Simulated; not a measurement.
# Se_Br in SrBr₂: formation energy and charge states

Se on a Br site (Se_Br) in SrBr₂ (Pnma), in a supercell of 72 atoms, by r²SCAN, at geometries from PBEsol. Formation energies are given with chemical potentials of the pure elements. For Br that is the Br-rich limit. Other conditions shift all charge states alike, by an amount that depends on the compounds of Se too. Each straight piece belongs to one charge state, whose charge is the slope; dots mark the transition levels.

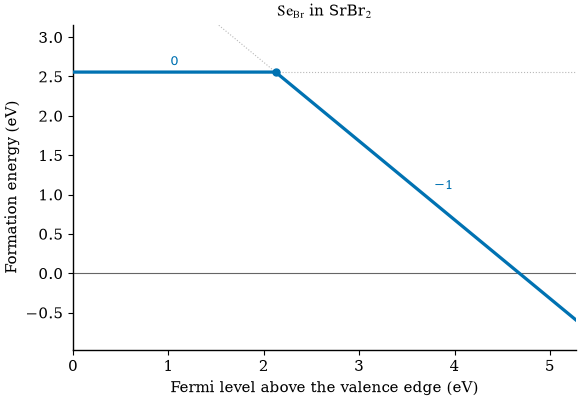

**Which charge state is the lowest with the Fermi level 1.1 eV above the valence edge, and what does the defect cost there?** 0, at 2.56 eV.

**Where is the level ε(0/−1)?** 2.12 eV above the valence edge, which is 3.15 eV below the conduction edge.

**Does it act as a donor or an acceptor when the Fermi level is in the middle of the gap?** As an acceptor: it is negatively charged.

Where a line runs below zero the crystal would take up the defect until the Fermi level has moved. Charge states from 0 to −1 were run. Charged states carry corrections for the periodic images and the potential's zero, of up to 0.22 eV. The gap is 5.27 eV in r²SCAN, as a rule still less than the measured one. The chemical potential of Se is that of the pure element; where a compound with the host's elements holds it more firmly, the true limit is lower, which raises all these energies alike and leaves the levels alone. The host's structure is taken as given; whether SrBr₂ has it at room conditions isn't tested.

Values given without a source come from calculations.

Measured cost of this study's runs, whether or not they are used above, all on 4 threads of Arm Neoverse V1, shared host:

| run | level | formula | atoms | charge | k-mesh | cutoff | wall time |
| --- | --- | --- | --- | --- | --- | --- | --- |
| SCF | r2SCAN | Sr24SeBr47 | 72 | -1 | 1×1×1 | 500 eV | 2.5 min |
| SCF | r2SCAN, spin-polarised | Sr24SeBr47 | 72 | 0 | 1×1×1 | 500 eV | 7.4 min |
| SCF and bands | r2SCAN | SrBr2 | 12 | 0 | 1×3×2 | 500 eV | 3.7 min |
| place-levels (post-processing) | r2SCAN | Sr24SeBr47 | 72 | 0 | – | – | 0.17 s |

Each time is that of one step. Some steps read the files of earlier runs, which need not all be listed here.
